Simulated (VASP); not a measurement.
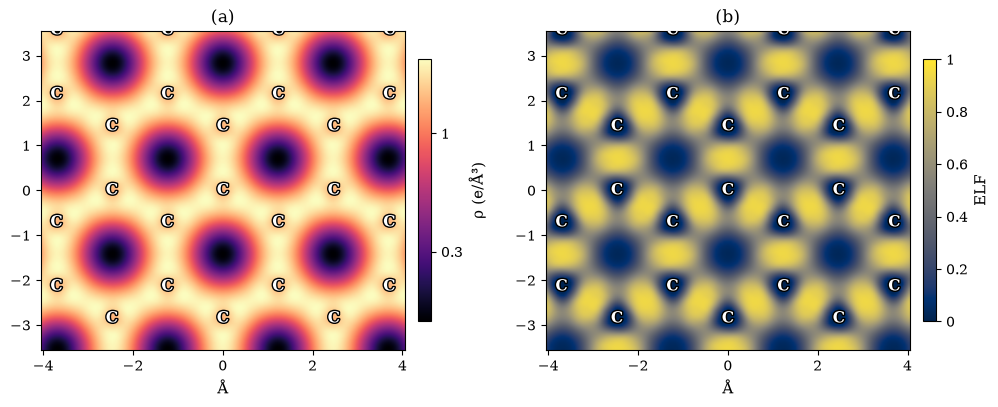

Figure 1: C. (a) valence charge density (pseudo); (b) electron localisation function on the (001) plane of the conventional cell.

Space group P6₃mc; not relaxed (largest force 0.6 eV/Å).

Theory: VASP, VASP Kohn-Sham DFT of a periodic cell, PBE with D3(BJ), VASP PAW PBE potentials, recommended.

In a PAW calculation such maps are meaningful between the atoms, not at the nuclei.

Question: Interpret the plot.

Answer: The section cuts through C sites.
C–C (1.43 Å): ρ at the midpoint is about 2 e/Å³; the ELF peaks at about 0.95 between the atoms: localised, covalent bonding.
Between the atoms the lowest density in this plane is 0.15 e/Å³.

The PBE+D3(BJ) single point behind this (4 atoms in its input) took 18 s of wall time on one MPI rank of Intel Xeon Platinum 8259CL (Skylake/Cascade Lake). The host was shared with other jobs.
